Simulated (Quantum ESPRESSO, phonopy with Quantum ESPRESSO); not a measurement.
# GdAl (Pm-3m): linear response and finite displacements

Wanted: force constants of GdAl (Pm-3m) by two methods.

Method: DFT PBEsol, scalar-relativistic, plane waves, PseudoDojo norm-conserving, 4f in core pseudopotentials, in Quantum ESPRESSO 7.5.

## Step 1: Starting point

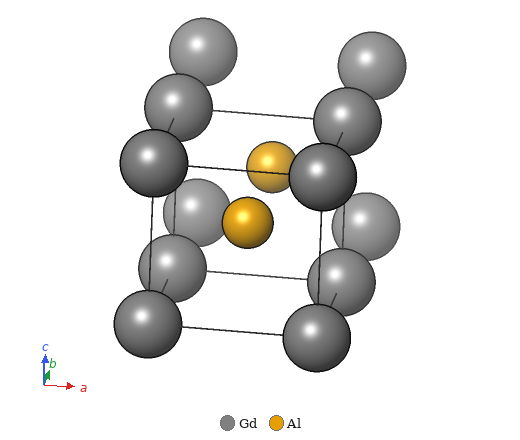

Start, viewed slightly off an axis; gadolinium grey, aluminium orange. 1×2×1 cells are drawn. Some periodic images of atoms are drawn too.

## Step 2: A first look

Before anything dear is run, a loose run with smearing shows whether this is a metal and how far the cell is from rest.

probe.in

```
 &control
    calculation='scf',
    prefix='x',
    outdir='./tmp',
    pseudo_dir='./pseudo',
    tprnfor=.true.,
    tstress=.true.,
    verbosity='high',
 /
 &system
    ibrav=0,
    nat=2,
    ntyp=2,
    ecutwfc=44.0,
    input_dft='pbesol',
    occupations='smearing',
    smearing='gaussian',
    degauss=0.01,
 /
 &electrons
    conv_thr=1.0d-07,
    mixing_beta=0.7,
    electron_maxstep=100,
 /
ATOMIC_SPECIES
 Gd    157.2500  Gd.upf
 Al     26.9815  Al.upf
CELL_PARAMETERS angstrom
     3.627964130    0.000000000    0.000000000
     0.000000000    3.627964130    0.000000000
     0.000000000    0.000000000    3.627964130
ATOMIC_POSITIONS crystal
 Gd     0.000000000   0.000000000   0.000000000
 Al     0.500000000   0.500000000   0.500000000
K_POINTS automatic
 6 6 6 0 0 0
```

Launch:

```
$ OMP_NUM_THREADS=1 mpirun -n 4 pw.x -nk 4 -in probe.in > probe.out
```

Output:

```text
[banners, grids, parts of the stress and lines that vanish by symmetry left out]
Program PWSCF v.7.5
     IMPORTANT: XC functional enforced from input :
     Exchange-correlation= PBESOL
                           (   1   4  10   8   0   0   0)
[...]
kinetic-energy cutoff     =      44.0000  Ry
     charge density cutoff     =     176.0000  Ry
     scf convergence threshold =      1.0E-07
[...]
Exchange-correlation= PBESOL
                           (   1   4  10   8   0   0   0)
[...]
48 Sym. Ops., with inversion, found
[...]
(     0          1          0      )
                  (     0          0          1      )
[...]
(  0.0000000  1.0000000  0.0000000 )
                  (  0.0000000  0.0000000  1.0000000 )
[...]
(     0         -1          0      )
[...]
(  0.0000000 -1.0000000  0.0000000 )
[...]
(     0          0          1      )
                  (     1          0          0      )
[...]
( -1.0000000  0.0000000  0.0000000 )
                  (  0.0000000  1.0000000  0.0000000 )
[...]
number of k points=    20  Gaussian smearing, width (Ry)=  0.0100
[...]
End of self-consistent calculation
[...]
the Fermi energy is     9.7224 ev
!    total energy              =     -87.72510392 Ry
[...]
convergence has been achieved in   6 iterations
[...]
atom    1 type  1   force =     0.00000000    0.00000000    0.00000000
     atom    2 type  2   force =     0.00000000    0.00000000    0.00000000
[...]
Total force =     0.000000     Total SCF correction =     0.000000
[...]
total   stress  (Ry/bohr**3)                   (kbar)     P=      -24.28
[...]
XML data file, charge density, pseudopotentials, collected wavefunctions

   JOB DONE.
```

Run time: 1.9 s. Hardware: 4 MPI ranks of Arm Neoverse V2, shared host.

Numbers from this step:

```yaml
volume_per_atom: 23.88 Å³
pressure: -2.428 GPa
gap_on_the_k_mesh: 0 eV
```

No gap opens on this mesh, so smearing is kept; the start stands at -2.4 GPa.

## Step 3: Relaxation

Frequencies change by per cents with a per cent of volume, so the structure is first brought to rest at this level of theory.

relax.in

```
 &control
    calculation='vc-relax',
    prefix='x',
    outdir='./tmp',
    pseudo_dir='./pseudo',
    tprnfor=.true.,
    tstress=.true.,
    forc_conv_thr=2.0d-05,
    etot_conv_thr=1.0d-07,
    nstep=40,
 /
 &system
    ibrav=0,
    nat=2,
    ntyp=2,
    ecutwfc=44.0,
    input_dft='pbesol',
    occupations='smearing',
    smearing='mv',
    degauss=0.02,
 /
 &electrons
    conv_thr=1.0d-11,
    mixing_beta=0.7,
    electron_maxstep=100,
 /
 &ions
 /
 &cell
    press_conv_thr=0.1,
 /
ATOMIC_SPECIES
 Gd    157.2500  Gd.upf
 Al     26.9815  Al.upf
CELL_PARAMETERS angstrom
     3.627964130    0.000000000    0.000000000
     0.000000000    3.627964130    0.000000000
     0.000000000    0.000000000    3.627964130
ATOMIC_POSITIONS crystal
 Gd     0.000000000   0.000000000   0.000000000
 Al     0.500000000   0.500000000   0.500000000
K_POINTS automatic
 8 8 8 0 0 0
```

Launch:

```
$ OMP_NUM_THREADS=1 mpirun -n 4 pw.x -nk 4 -in relax.in > relax.out
```

Output:

```text
[banners, grids, parts of the stress and lines that vanish by symmetry left out]
[banner, memory and clock lines left out]
Program PWSCF v.7.5

[...]
Exchange-correlation= PBESOL
                           (   1   4  10   8   0   0   0)
[...]
kinetic-energy cutoff     =      44.0000  Ry
     charge density cutoff     =     176.0000  Ry
     scf convergence threshold =      1.0E-11
[...]
energy convergence thresh.=      1.0E-07
     force convergence thresh. =      2.0E-05
     press convergence thresh. =      1.0E-01
     Exchange-correlation= PBESOL
                           (   1   4  10   8   0   0   0)
[...]
48 Sym. Ops., with inversion, found
[...]
number of k points=    35  Marzari-Vanderbilt smearing, width (Ry)=  0.0200
[...]
End of self-consistent calculation
[...]
the Fermi energy is     9.6830 ev
!    total energy              =     -87.72550382 Ry
[...]
convergence has been achieved in  10 iterations
[...]
atom    1 type  1   force =     0.00000000    0.00000000    0.00000000
     atom    2 type  2   force =     0.00000000    0.00000000    0.00000000
     Total force =     0.000000     Total SCF correction =     0.000000
[...]
total   stress  (Ry/bohr**3)                   (kbar)     P=      -24.76
[...]
number of bfgs steps    =   0
[...]
CELL_PARAMETERS (angstrom)
[...]
ATOMIC_POSITIONS (crystal)
Gd               0.0000000000        0.0000000000        0.0000000000
Al               0.5000000000        0.5000000000        0.5000000000
[...]
New effective cutoffs (rho, wfc):  177.03   44.36
[...]
End of self-consistent calculation
[...]
the Fermi energy is     9.8279 ev
!    total energy              =     -87.72608032 Ry
[...]
convergence has been achieved in   8 iterations
[...]
atom    1 type  1   force =     0.00000000    0.00000000    0.00000000
     atom    2 type  2   force =     0.00000000    0.00000000    0.00000000
     Total force =     0.000000     Total SCF correction =     0.000000
[...]
total   stress  (Ry/bohr**3)                   (kbar)     P=      -17.03
[...]
number of bfgs steps    =   1
[...]
CELL_PARAMETERS (angstrom)
[...]
ATOMIC_POSITIONS (crystal)
Gd               0.0000000000        0.0000000000        0.0000000000
Al               0.5000000000        0.5000000000        0.5000000000
[...]
New effective cutoffs (rho, wfc):  179.30   44.93
[...]
End of self-consistent calculation
[...]
the Fermi energy is    10.0480 ev
!    total energy              =     -87.72652662 Ry
[...]
convergence has been achieved in   9 iterations
[...]
atom    1 type  1   force =     0.00000000    0.00000000    0.00000000
     atom    2 type  2   force =     0.00000000    0.00000000    0.00000000
     Total force =     0.000000     Total SCF correction =     0.000000
[...]
total   stress  (Ry/bohr**3)                   (kbar)     P=       -4.62
[...]
number of bfgs steps    =   2
[...]
CELL_PARAMETERS (angstrom)
[...]
ATOMIC_POSITIONS (crystal)
[...]
New effective cutoffs (rho, wfc):  180.13   45.14
[...]
End of self-consistent calculation
[...]
the Fermi energy is    10.1292 ev
!    total energy              =     -87.72655972 Ry
[...]
convergence has been achieved in   9 iterations
[...]
atom    1 type  1   force =     0.00000000    0.00000000    0.00000000
     atom    2 type  2   force =     0.00000000    0.00000000    0.00000000
     Total force =     0.000000     Total SCF correction =     0.000000
[...]
total   stress  (Ry/bohr**3)                   (kbar)     P=        0.17
[...]
number of bfgs steps    =   3
[...]
CELL_PARAMETERS (angstrom)
[...]
ATOMIC_POSITIONS (crystal)
[...]
New effective cutoffs (rho, wfc):  180.10   45.13
[...]
End of self-consistent calculation
[...]
the Fermi energy is    10.1262 ev
!    total energy              =     -87.72655976 Ry
[...]
convergence has been achieved in   6 iterations
[...]
atom    1 type  1   force =     0.00000000    0.00000000    0.00000000
     atom    2 type  2   force =     0.00000000    0.00000000    0.00000000
     Total force =     0.000000     Total SCF correction =     0.000000
[...]
total   stress  (Ry/bohr**3)                   (kbar)     P=       -0.00
[...]
bfgs converged in   5 scf cycles and   4 bfgs steps
[...]
End of BFGS Geometry Optimization
     Final enthalpy           =     -87.7265597634 Ry
     File ./tmp/x.bfgs deleted, as requested
[...]
CELL_PARAMETERS (angstrom)
[...]
ATOMIC_POSITIONS (crystal)
Gd               0.0000000000        0.0000000000        0.0000000000
Al               0.5000000000        0.5000000000        0.5000000000
[...]
Final scf calculation at the relaxed structure.
[...]
kinetic-energy cutoff     =      44.0000  Ry
     charge density cutoff     =     176.0000  Ry
     scf convergence threshold =      1.0E-13
[...]
press convergence thresh. =      1.0E-01
     Exchange-correlation= PBESOL
                           (   1   4  10   8   0   0   0)
[...]
48 Sym. Ops., with inversion, found
[...]
number of k points=    35  Marzari-Vanderbilt smearing, width (Ry)=  0.0200
[...]
c_bands:  2 eigenvalues not converged
     c_bands:  2 eigenvalues not converged
     c_bands:  1 eigenvalues not converged
     c_bands:  1 eigenvalues not converged
[...]
End of self-consistent calculation
[...]
the Fermi energy is    10.1263 ev
!    total energy              =     -87.72644850 Ry
[...]
convergence has been achieved in  12 iterations
[...]
atom    1 type  1   force =     0.00000000    0.00000000    0.00000000
     atom    2 type  2   force =     0.00000000    0.00000000    0.00000000
     Total force =     0.000000     Total SCF correction =     0.000000
[...]
total   stress  (Ry/bohr**3)                   (kbar)     P=       -0.66
[...]
XML data file, charge density, pseudopotentials, collected wavefunctions
```

Run time: 15 s. Hardware: 4 MPI ranks; 59 s of CPU time.

Relaxation path:

```csv
step,energy less that of the first step (eV),largest force (eV/Å),pressure (GPa),volume (Å³)
1,0.0000,0.0000,-2.48,47.75
2,-0.0078,0.0000,-1.70,47.15
3,-0.0139,0.0000,-0.46,46.26
4,-0.0144,0.0000,0.02,45.94
5,-0.0144,0.0000,0.00,45.95
6,-0.0129,0.0000,-0.07,45.95
```

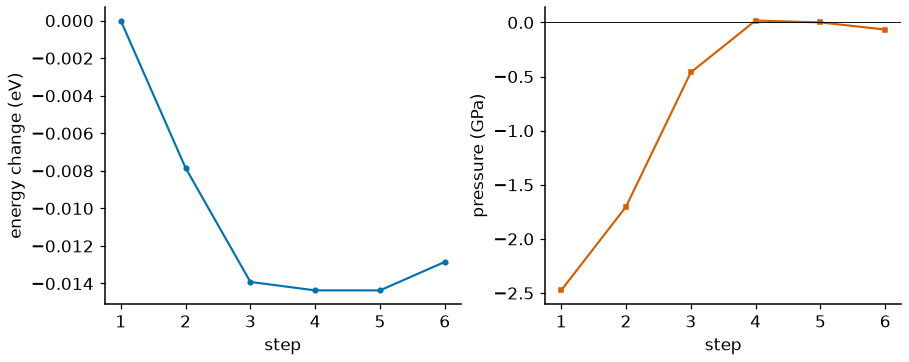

Energy and pressure along the relaxation.

```csv
"conventional cell, symmetrised",before,after,change
a (Å),3.628,3.582,-1.3 %
b (Å),3.628,3.582,-1.3 %
c (Å),3.628,3.582,-1.3 %
volume (Å³/atom),23.88,22.97,-3.8 %
```

Final coordinates:

```xyz
2
Lattice="3.5817 0.0000 0.0000 0.0000 3.5817 0.0000 0.0000 0.0000 3.5817" Properties=species:S:1:pos:R:3 pbc="T T T"
Gd    0.0000    0.0000    0.0000
Al    1.7909    1.7909    1.7909
```

The last row of the table of steps is pw.x's closing run on a basis chosen anew for the final cell, so its energy can jump.

This step gave:

```yaml
volume_per_atom: 22.97 Å³
pressure: -0.066 GPa
```

The volume changes by -3.8 % from the cell with which this run began.

## Step 4: Self-consistent run for the response

Perturbation theory inherits every error of the wavefunctions, so the threshold is set near the limit of the arithmetic. Smearing stays on, as the first look found no gap above 0.3 eV.

scf.in

```
 &control
    calculation='scf',
    prefix='x',
    outdir='./tmp',
    pseudo_dir='./pseudo',
    tprnfor=.true.,
    tstress=.true.,
 /
 &system
    ibrav=0,
    nat=2,
    ntyp=2,
    ecutwfc=44.0,
    input_dft='pbesol',
    occupations='smearing',
    smearing='mv',
    degauss=0.02,
 /
 &electrons
    conv_thr=1.0d-12,
    mixing_beta=0.7,
    electron_maxstep=100,
 /
ATOMIC_SPECIES
 Gd    157.2500  Gd.upf
 Al     26.9815  Al.upf
CELL_PARAMETERS angstrom
     3.581729640    0.000000000    0.000000000
     0.000000000    3.581729640    0.000000000
     0.000000000    0.000000000    3.581729640
ATOMIC_POSITIONS crystal
 Gd     0.000000000   0.000000000   0.000000000
 Al     0.500000000   0.500000000   0.500000000
K_POINTS automatic
 8 8 8 0 0 0
```

Launch:

```
$ OMP_NUM_THREADS=1 mpirun -n 4 pw.x -nk 4 -in scf.in > scf.out
```

Output:

```text
[banners, grids, parts of the stress and lines that vanish by symmetry left out]
[banner, memory and clock lines left out]
Program PWSCF v.7.5

[...]
Exchange-correlation= PBESOL
                           (   1   4  10   8   0   0   0)
[...]
kinetic-energy cutoff     =      44.0000  Ry
     charge density cutoff     =     176.0000  Ry
     scf convergence threshold =      1.0E-12
[...]
Exchange-correlation= PBESOL
                           (   1   4  10   8   0   0   0)
[...]
48 Sym. Ops., with inversion, found
[...]
number of k points=    35  Marzari-Vanderbilt smearing, width (Ry)=  0.0200
[...]
End of self-consistent calculation
[...]
the Fermi energy is    10.1263 ev
!    total energy              =     -87.72644850 Ry
[...]
convergence has been achieved in  10 iterations
[...]
atom    1 type  1   force =     0.00000000    0.00000000    0.00000000
     atom    2 type  2   force =     0.00000000    0.00000000    0.00000000
     Total force =     0.000000     Total SCF correction =     0.000000
[...]
total   stress  (Ry/bohr**3)                   (kbar)     P=       -0.66
[...]
XML data file, charge density, pseudopotentials, collected wavefunctions
```

Elapsed: 3.4 s, on 4 MPI ranks.

The cell stands at -0.066 GPa, close enough for phonons.

(Continued in part 2 of 3.)

[Host names and launcher messages were left out of these logs when they were recorded.]

[Logs are printed without paths, hosts, clocks, repeated set-up lines and the standing remarks that a program may print on its own settings, such as how far it seeks lower states.]

[Hosts, paths, dates, database ids (printed as entryN), source tags and the programs' standing remarks are cut or masked in the printed files.]
